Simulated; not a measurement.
# Si_C in SiC (F-43m), charge 0, part 2 of 2

How does the lattice of SiC (F-43m) respond to Si_C at charge 0, and which states lie at the filling edge? The model is a cell of 54 host atoms with 1 C taken out and 1 Si put in.

Plane-wave PAW DFT, r2SCAN; relaxation and single points of a defect supercell.

So far: Set-up; Geometry, r2SCAN.

### 3. Levels and charges at this geometry

Level of this step: plane-wave PAW DFT, r2SCAN; single point of a neutral defect supercell on the structure relaxed with r2SCAN.

This run also reports how far each state near the gap is spread.

The input, q0.point/input.yaml:

```yaml
crystal:
  checkpoint: "../q0.relax.run"
  host: checkpoint
basis:
  ecutwfc: 500
  xc_grid: 2
hamiltonian:
  xc: r2scan
kpoints:
  mp_grid: { grid: [2, 2, 2], shift: [0.5, 0.5, 0.5] }
scf:
  occupations: { method: fixed }
  max_iter: 100
output:
  forces: true
  eigenvalues: true
  charged_corrections:
    epsilon: 7.01
    static_epsilon: 10.34
    defect_position: [0.416667, 0.416667, 0.416667]
  eigenstates: { localisation: true }
  populations: true
  band_densities: [{ bands: [v1, v1] }, { bands: [c1, c1] }]
  write_density: true
  write_potential: true
  volumetric_format: npy
checkpoint:
  read: "../q0.relax.run"
  write: "../q0.point.run"
  compress: false
  write_wavefunctions: false
  write_every: 100000
```

Command:

```console
$ dft run input.yaml --threads 4 --pin off --max-ram 7536MiB --backend cpu --events-out ev --progress --plain --runs-dir out
```

Numbers of over 12 decimals in the logs are rounded to 6 here.

What it wrote:

```text
[...]
crystal.checkpoint: the structure is that of <dir>, a `relax` run, at its step 5: its result, under r2scan at a charge of 0 e; 54 atoms read, 0 with a starting moment; crystal.structure_sha256 for this input is
[...]
Crystal: 54 atoms, lattice volume = 558.130 Å³
Basis set: ecut = 500 eV, 14163 PW (Γ), exchange–correlation on 144×144×144 points (8 copies of the dense FFT grid, shifted against one another)
Bands: 162, of which v1, the nominal top of the filled ones, is band 108 counted from 1 (107 counted from 0)
Symmetry: 1 space group operations
[...]
k-points: 4 of 8 (time reversal used)
[...]
SCF iter   1: F=—  HF=-24448.619153 eV  |F-HF|=—  |Δ(HF+E_count)|=         —  Δρ=9.16e-7  dr2=4.40e-9  dr2_τ=1.12e-10  ethr=6.44e-12  ⟨swp⟩=3.0  Hψ=1523  notcnv=0
[...]
SCF iter   2: F=-24448.619153 eV  HF=-24448.619153 eV  |F-HF|=8.51e-10  |Δ(HF+E_count)|=   1.47e-9  Δρ=5.91e-7  dr2=1.84e-9  dr2_τ=2.69e-11  ethr=2.04e-12  ⟨swp⟩=6.0  Hψ=2720  notcnv=0
SCF 1 converged in 2 iterations: F = -24448.619153 eV  dr2 = 1.84e-9
[...]
SCF converged after 2 iterations
Free energy (F): -24448.619153 eV
[...]
Internal energy: -24448.619153 eV  (E = F + TS)
E sigma→0 (E₀):  -24448.619153 eV
Fermi energy:    10.115149 eV
[...]
--- Forces (eV/Å), atoms counted from 1 ---
  atom   1  Si     0.00204588     0.00251337     0.00152505
  atom   2  C     -0.00077247    -0.00032825    -0.00069797
  [... 9 atoms left out ...]
  atom  12  C      0.00301787     0.00838736    -0.00347181
  [... 3 atoms left out ...]
  atom  16  C      0.00629936    -0.00557112     0.00622311
  [... 7 atoms left out ...]
  atom  24  C      0.00163079    -0.00104296    -0.00159358
  [... 2 atoms left out ...]
  atom  27  Si    -0.00783479    -0.01011893    -0.00741297
  atom  28  Si     0.00277828     0.00302406     0.00521688
  atom  29  Si     0.00928686     0.00359648    -0.00690687
  atom  30  C     -0.00247640    -0.00329887     0.00041286
  [... 2 atoms left out ...]
  atom  33  Si     0.00588564    -0.01000615     0.00340992
  atom  34  C     -0.00007628     0.00225512     0.00027645
  [... 10 atoms left out ...]
  atom  45  Si    -0.01154463     0.00632811     0.00104564
  [... 9 atoms left out ...]
  max |Σ_I F_I| component: 9.65e-4 eV/Å
--- Band table (eV) ---
[...]
[... further k-points left out ...]
--- Löwdin populations: 54 sites ---
  site symbol       q [e]
     0     Si      2.8977
     1      C      5.0259
  [... 9 atoms left out ...]
    11      C      5.0245
  [... 3 atoms left out ...]
    15      C      5.0246
  [... 7 atoms left out ...]
    23      C      5.0246
  [... 2 atoms left out ...]
    26     Si      3.1348
    27     Si      4.1802
    28     Si      3.1358
    29      C      5.0233
  [... 2 atoms left out ...]
    32     Si      3.1357
    33      C      5.0234
  [... 10 atoms left out ...]
    44     Si      3.1358
  [... 9 atoms left out ...]
  spilling = 0.010506 (of n_electrons = 216.000000)
--- Band densities, each state counted as filled ---
  window                                       electrons  max residual (eV)  cut levels
  bands: [v1, v1]                               2.000000             1.5e-9           0
  bands: [c1, c1]                               2.000000             7.7e-6           0
```

Elapsed: 24 s, on 4 threads of Arm Neoverse V1, shared host; peak memory 2.4 GiB; 95 s of CPU time.

States next to the filling edge at the first k-point, on the run's own zero (eigenstates.tsv). The participation number counts the atoms that a state is spread over, of 54; bands count from 0.

```
spin  band  energy (eV)  occupation  participation  largest share on  share
both   102        8.716        2.00           36.2               C50   0.05
both   103        9.137        2.00           31.4               C38   0.05
both   104        9.137        2.00           31.4               C14   0.05
both   105        9.593        2.00           10.3              Si28   0.22
both   106       10.114        2.00           11.1              Si28   0.21
both   107       10.115        2.00           11.1              Si28   0.21
both   108       12.216        0.00           48.6              Si27   0.04
both   109       12.306        0.00           49.7              Si19   0.03
both   110       12.306        0.00           49.7               Si3   0.03
both   111       13.050        0.00           48.5              Si27   0.04
both   112       13.058        0.00           49.0              Si28   0.04
```

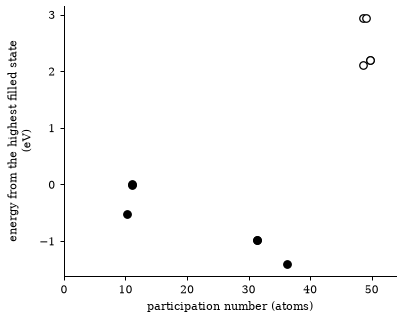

States next to the filling edge at the first k-point: energy against spread. Filled marks are occupied, open marks empty.

Under r2SCAN at the first k-point of a 2×2×2 shifted mesh, the highest filled state is spread over 11 of 54 atoms, and the lowest empty one, 2.10 eV above it, is spread over 49 of 54 atoms.

Löwdin populations of the atoms near the centre, and their excess over far atoms of the same element, which can also hold differences between inequivalent host sites (the log counts sites from 0):

```
atom  distance from the centre (Å)  electrons  excess
Si28                          0.00      4.180   1.290
Si29                          2.12      3.136   0.246
Si33                          2.12      3.136   0.246
Si45                          2.12      3.136   0.246
Si27                          2.12      3.135   0.245
 C30                          3.13      5.023   0.002
 C12                          3.13      5.025   0.003
 C34                          3.13      5.023   0.002
```

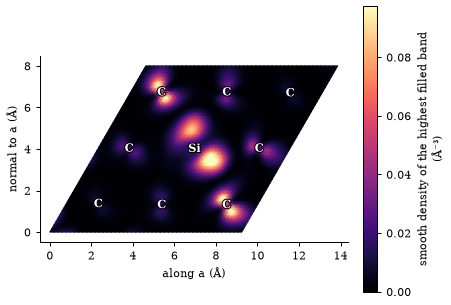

Smooth density of the highest filled band in the ac plane at fractional y = 0.417, through the centre, with atoms of C and Si within 0.45 Å of it.

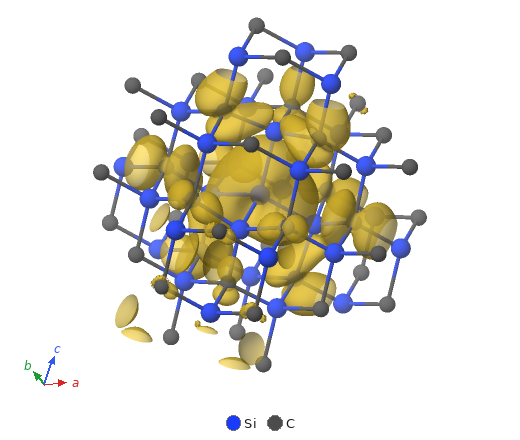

Surface of smooth density of the highest filled band = 0.0086 Å⁻³, which holds about 70 % of the integral of its size. Atoms within 5.5 Å of the centre are drawn.

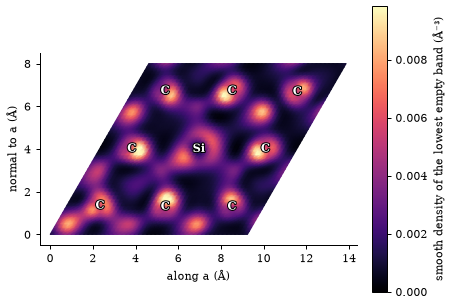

Smooth density of the lowest empty band in the ac plane at fractional y = 0.417, through the centre, with atoms of C and Si within 0.45 Å of it.

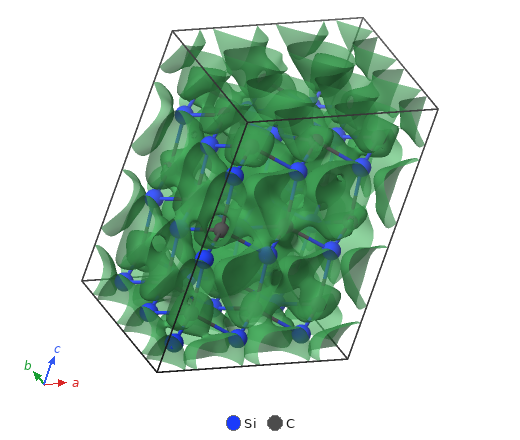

Surface of smooth density of the lowest empty band = 0.0036 Å⁻³, which holds about 70 % of the integral of its size.

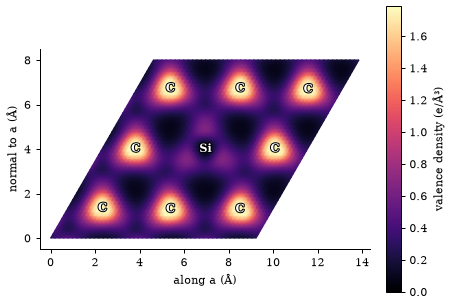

Valence density in the ac plane at fractional y = 0.417, through the centre, with atoms of C and Si within 0.45 Å of it. It is the smooth field of the valence electrons, not physical close to the nuclei.

From the caveats of place-levels on the r2SCAN run of this state at a 2×2×2 shifted mesh, each cut to its opening words:

- charge 0: its alignment with the host at atomic sites is doubtful: the mean over the far sites moves by +0.1525 eV from their farther parts to their nearer, more than [...]

### 4. Outcome

```json
{"charge": "0", "total moment": "none, the run has no spin polarisation", "energy gained in the first finished relaxation of this state as set up": "5.96 eV, from the randomly displaced start", "largest displacement from the ideal sites": "0.24 Å", "neighbours of Si28": "Si 2.12, Si 2.12, Si 2.12, Si 2.12, C 3.13, C 3.13, C 3.13, C 3.13, C 3.13, C 3.13, C 3.13, C 3.13, C 3.13, C 3.13 Å", "move of Si28 off its site": "0.00 Å", "highest filled state at the first k-point": "spread over 11 of 54 atoms", "lowest empty state at the first k-point": "2.10 eV above it, spread over 49 of 54 atoms"}
```

**Reading.** At charge 0 the cell relaxes by 5.96 eV from its start (a figure that depends in part on that start) in its first finished relaxation; after the last one (r2SCAN) atoms stand up to 0.24 Å from the ideal sites; at the first k-point the highest filled state is spread over 11 of 54 atoms and the lowest empty one lies 2.10 eV above it. place-levels (r2SCAN) holds charge 0 at 0 μB, and puts (+1/0) at 0.32 eV and (0/−1) at 1.77 eV (with band filling) (no change of the lowest state) above the valence top, with a gap of 1.71 eV. The energy fell by 5.961 eV from the randomly displaced start; against the sites as typed, Si29 ends farthest off, by 0.24 Å, once the mean shift is taken out. What this leaves open: r2SCAN makes the gap too small and tends to spread out bound carriers.

[Logs are printed without paths, hosts, clocks, repeated set-up lines and the standing remarks that a program may print on its own settings, such as how far it seeks lower states.]

[Hosts, paths, dates, database ids (printed as entryN), source tags and the programs' standing remarks are cut or masked in the printed files.]

[A defect's name tells the site on which it was built; relaxed atoms can leave that site.]

[For some hosts the program warned that the k-mesh of the response run may be too coarse for force constants and the static dielectric constant; such warnings are not shown here.]
